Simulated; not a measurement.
Run report: CoO, single-point calculation (part 1 of 3)

CoO (slab, 20 atoms in the cell), computed with DFT PBE, scalar-relativistic, plane waves, PAW, spin-polarised.

The structure derives from a Materials Project entry. It belongs to a series of runs on one base structure; here: (1 0 1) slab cut from the bulk. Figures and captions count atoms from 1; the log counts them from 0 in places.

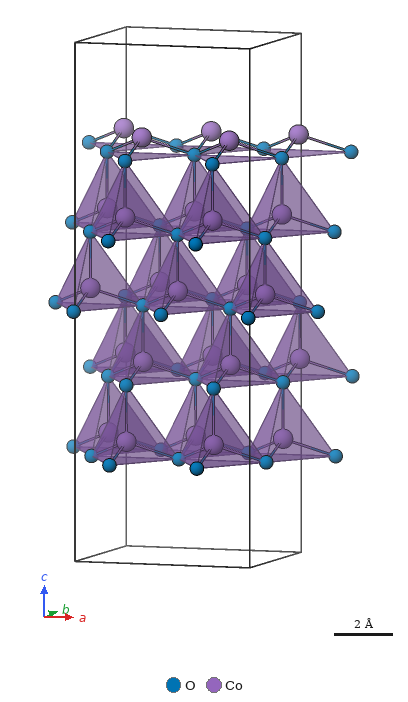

Fig. 1: The structure as given in the input (polyhedral view of the 2 × 1 repeat of the cell, with the vacuum cut short, seen slightly off an axis; polyhedra are completed across the faces of the cell). An atom can appear more than once, as a periodic image.

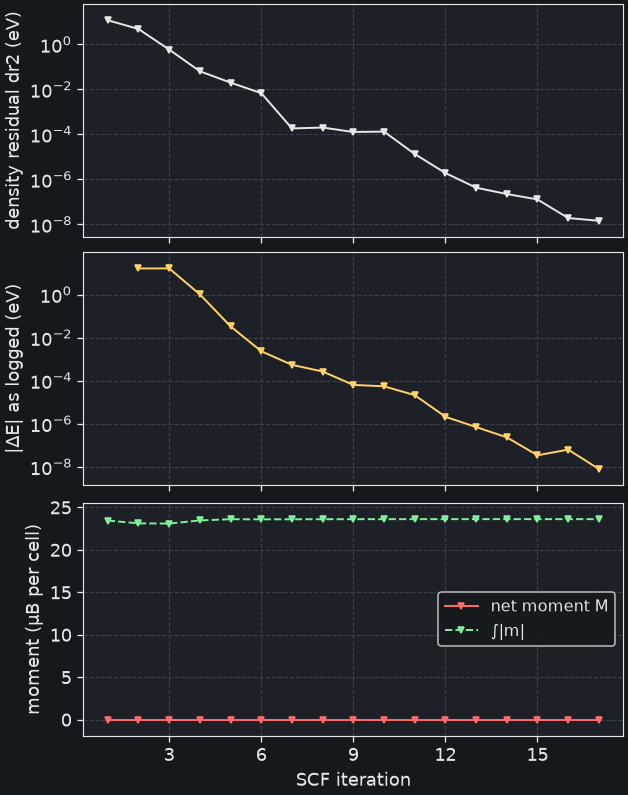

Fig. 2: Convergence of the self-consistent field: density residual dr2, size of the energy change and magnetic moment against the SCF iteration. The residual falls almost steadily, with no more than small rises. The net moment stays at 0.0 μB per cell.

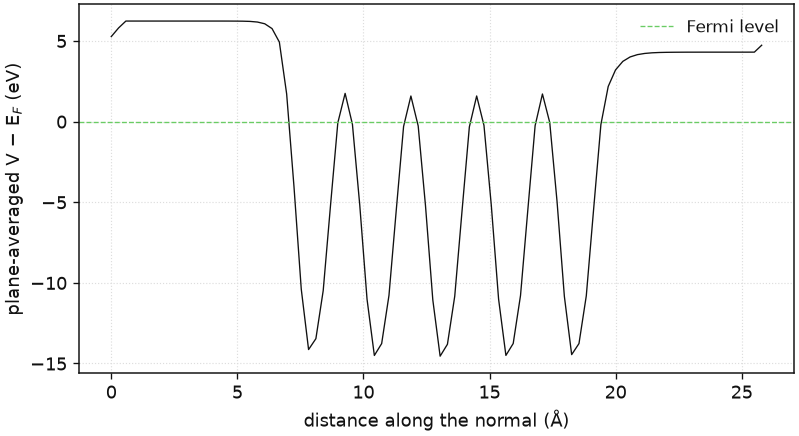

Fig. 3: Plane average of the electrostatic potential energy of an electron across the cell, from the Fermi level. The vacuum level lies 4.30 eV above the Fermi level on the upper side and 6.23 eV on the lower.

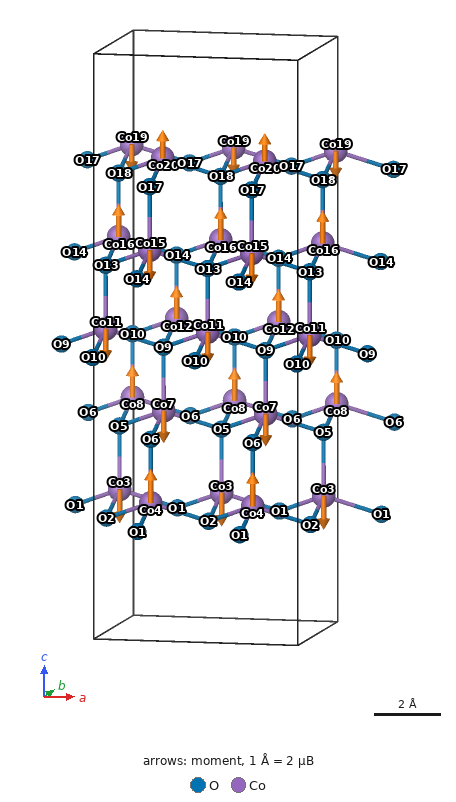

Fig. 4: Magnetic moments of the sites as orange arrows (ball-and-stick view of the 2 × 1 repeat of the cell, with the vacuum cut short, seen slightly off an axis; bonded neighbours outside the cell are drawn too; atoms are numbered from 1 in the order of the input); small moments hardly show. The run is collinear, so the axis drawn is arbitrary. Site moments: Co4 (2.10 μB); Co3 (−2.10 μB); Co12 (2.03 μB); Co11 (−2.03 μB); Co16 (2.02 μB); Co15 (−2.02 μB); Co8 (2.02 μB), among others. They are counted near the atoms and needn't add up to the moment of the cell.

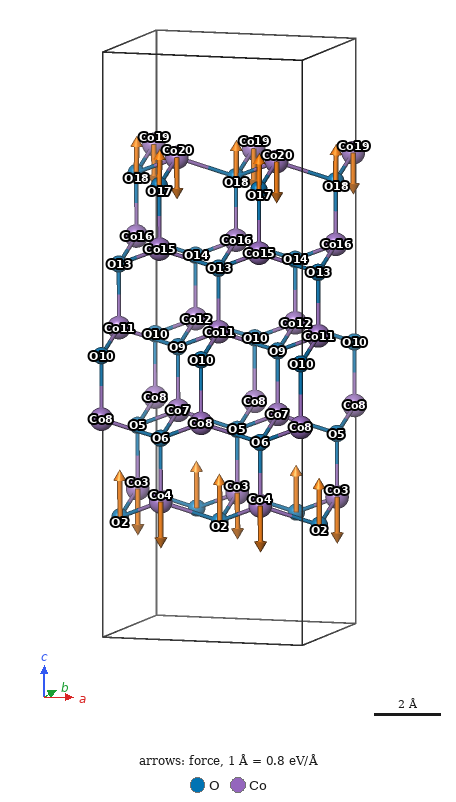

Fig. 5: Forces on the atoms as orange arrows (ball-and-stick view of the 2 × 1 repeat of the cell, with the vacuum cut short, seen slightly off an axis; atoms are numbered from 1 in the order of the input); the smallest are left out. The largest act on O1, O2 (1.18 eV/Å); Co3, Co4 (1.16 eV/Å); Co19, Co20 (1.04 eV/Å); O17, O18 (0.91 eV/Å). The geometry is not a stationary point of this energy.

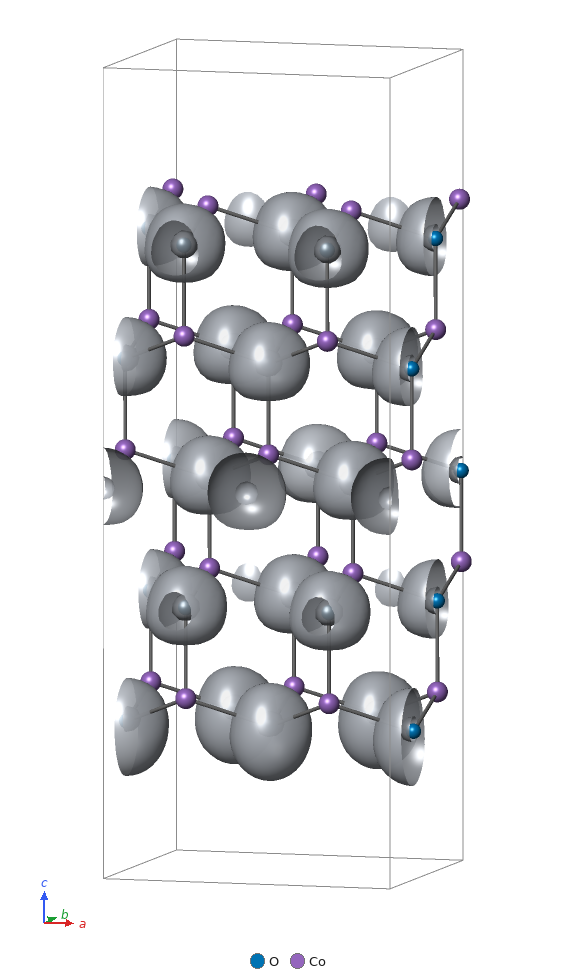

Fig. 6: Isosurface of the ELF at 0.6 (grey), seen slightly off an axis. Core shells and regions of very low density are left out. Sticks mark near contacts. Profiles from the grid: Co–O (1.89 Å): the ELF is about 0.20 at the midpoint; a polar contact without a shared pair, in a metal. Co–O (1.96 Å): the ELF is about 0.20 at the midpoint (no shared pair; the contact is polar). The fields are those of the smooth PAW valence density.

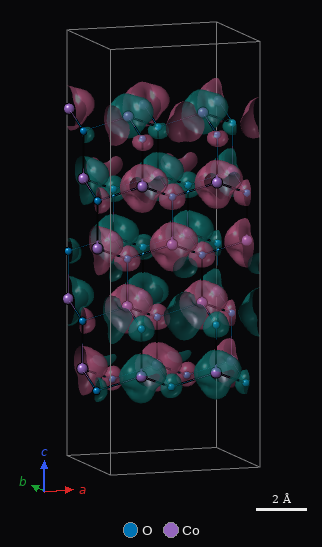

Fig. 7: Isosurfaces of the spin density (up minus down) at +0.08 (teal) and −0.08 e/Å³ (pink), seen slightly off an axis. Sticks mark near contacts. The cell of the calculation (20 atoms) carries 0.0 μB net.

These pictures come from the run below.

**The input**
```yaml
crystal:
  lattice:
    - [3.2047189808, 0.0, 0.0]
    - [0.0, 5.4234735643, 0.0]
    - [0.0, 0.0, 26.0804572044]
  atoms:
    - { symbol: O, position: [0.5, 0.8213184417, 0.2875716457], spin: -0.15 }
    - { symbol: O, position: [0.0, 0.3213193528, 0.2875717145], spin: 0.15 }
    - { symbol: Co, position: [0.0, 0.6490047173, 0.3123026226], spin: -2.25 }
    - { symbol: Co, position: [0.5, 0.1490046644, 0.3123026186], spin: 2.25 }
    - { symbol: O, position: [0.0, 0.6467382949, 0.3876030787], spin: -0.15 }
    - { symbol: O, position: [0.5, 0.146739206, 0.3876031474], spin: 0.15 }
    - { symbol: Co, position: [0.5, 0.4744245705, 0.4123340555], spin: -2.25 }
    - { symbol: Co, position: [0.0, 0.9744245176, 0.4123340515], spin: 2.25 }
    - { symbol: O, position: [0.5, 0.4721581481, 0.4876345116], spin: -0.15 }
    - { symbol: O, position: [0.0, 0.9721590592, 0.4876345803], spin: 0.15 }
    - { symbol: Co, position: [0.0, 0.2998444237, 0.5123654884], spin: -2.25 }
    - { symbol: Co, position: [0.5, 0.7998443708, 0.5123654844], spin: 2.25 }
    - { symbol: O, position: [0.0, 0.2975780013, 0.5876659445], spin: -0.15 }
    - { symbol: O, position: [0.5, 0.7975789125, 0.5876660133], spin: 0.15 }
    - { symbol: Co, position: [0.5, 0.1252642769, 0.6123969213], spin: -2.25 }
    - { symbol: Co, position: [0.0, 0.625264224, 0.6123969173], spin: 2.25 }
    - { symbol: O, position: [0.5, 0.1229978545, 0.6876973774], spin: -0.15 }
    - { symbol: O, position: [0.0, 0.6229987657, 0.6876974462], spin: 0.15 }
    - { symbol: Co, position: [0.0, 0.9506841302, 0.7124283543], spin: -2.25 }
    - { symbol: Co, position: [0.5, 0.4506840772, 0.7124283503], spin: 2.25 }
basis:
  ecutwfc: 420
kpoints:
  mp_grid: { grid: [11, 7, 1] }
hamiltonian:
  xc: pbe
scf:
  occupations: { method: gaussian, width: 0.05 }
output:
  forces: true
  stress: true
  eigenvalues: true
  populations: true
  write_density: true
  write_potential: true
  elf: true
  volumetric_format: npy
magnetization:
  spin_polarized: true
efield:
  axis: 3
  dipole_correction: true
  ramp_width: 0.04
```

Command:
```bash
dft run input.yaml --threads 2 --pin off --max-ram 5120MiB --backend cpu --events-out ev --progress --plain --runs-dir out
```

**Output**
```
Engine: dft, x86_64-unknown-linux-gnu
Pseudopotentials: kind: paw
Pseudopotential: O, paw, valence charge 6, recommended cutoff 420 eV (normal), O.paw
Pseudopotential: Co, paw, valence charge 17, recommended cutoff 420 eV (normal), Co.paw
Functional definition: PBE
  parameter kappa = 0.804
  parameter beta = 0.06672455060314922
  exchange = pbe_x(kappa = kappa, mu = beta*pi^2/3)
  correlation = pbe_c(beta = beta)
Crystal: 20 atoms, lattice volume = 453.297 Å³
Basis set: ecut = 420 eV, 8891 PW (Γ), exchange–correlation on 48×80×360 points (8 copies of the dense FFT grid, shifted against one another)
Bands: 153, of which v1, the nominal top of the filled ones, is band 115 counted from 1 (114 counted from 0)
Symmetry: 2 space group operations
k-points: 24 of 77 (time reversal used)
Non-local potential: O, projectors of the file, l = 0: 2, l = 1: 2, l = 2: 1
Non-local potential: Co, projectors of the file, l = 0: 3, l = 1: 2, l = 2: 3, l = 3: 1
PAW form: soft (Blöchl's): semilocal exchange-correlation on the pseudo side does not see the compensation charge
PAW one-centre angular grid: O, 110 points (default); XC on 64 Gauss nodes
PAW one-centre angular grid: Co, 590 points (default); XC on 64 Gauss nodes
Initial density: superposition of atomic densities (neutral atoms: chi_scale 0, normalization atom)
Starting moments: Σ|m| = 24 μB on 20 of 20 sites
Initial wavefunctions: pseudopotential atomic-orbital guess
Functional: x = pbe(κ = 0.804, μ = 0.2195149727645171), c = pbe(β = 0.06672455060314922)
```

The PBE single point behind this (20 atoms in its input) took 3.9 min of wall time on 2 threads of Intel Xeon 6975P-C (Granite Rapids), with a peak memory of 2.7 GiB. The host was shared, and the program was a development build.
